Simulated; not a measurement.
# SiO₂: the ¹⁷O central transition at 9.4 and 18.8 T

SiO₂, cubic, space group Im3̄m (No. 229). The field gradients at the nuclei come from a PBEsol calculation by the program. ¹⁷O has spin 5/2. Drawn is its central transition under fast spinning, to second order in the quadrupolar coupling, with 2.4 ppm of broadening; dotted lines mark the isotropic shift.

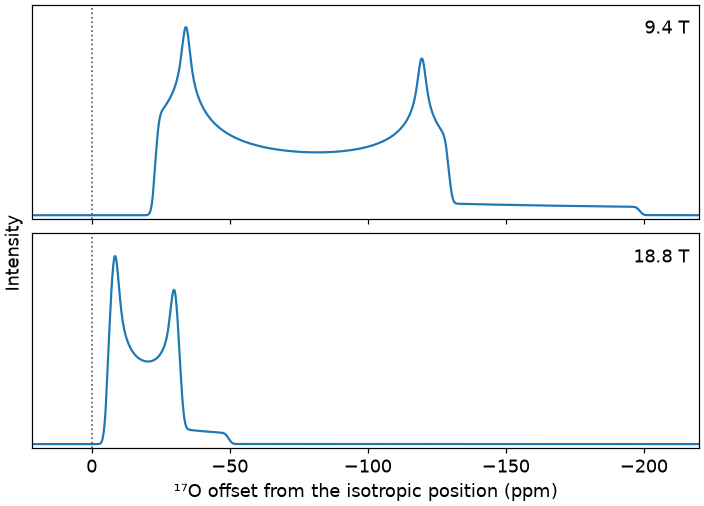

| site | neighbours | atoms in the computed cell | C_Q (MHz) | η |
| --- | --- | --- | --- | --- |
| O | the bridge Si–O–Si (angle 159°) | 12 | 6.24 | 0.10 |

The steps and horns of the line aren't separate sites; they belong to crystallites turned differently against the field. In silica, couplings of ¹⁷O computed this way come out about a tenth above measured ones. The second-order effect pulls the line to the right of its isotropic position, the centre of gravity of O by 79.6 ppm at 9.4 T and by 19.9 ppm at 18.8 T. In ppm it falls with the square of the field, so the line also narrows by the same factor, 4.0. This is not the usual form of SiO₂, which has the space group P3₁21.

Measured cost: 1.7 s on 4 threads of Arm Neoverse V2, shared host (SCF and fields at the nuclei, PBEsol, SiO2, 18 atoms, k-mesh 3×3×3, cutoff 420 eV).
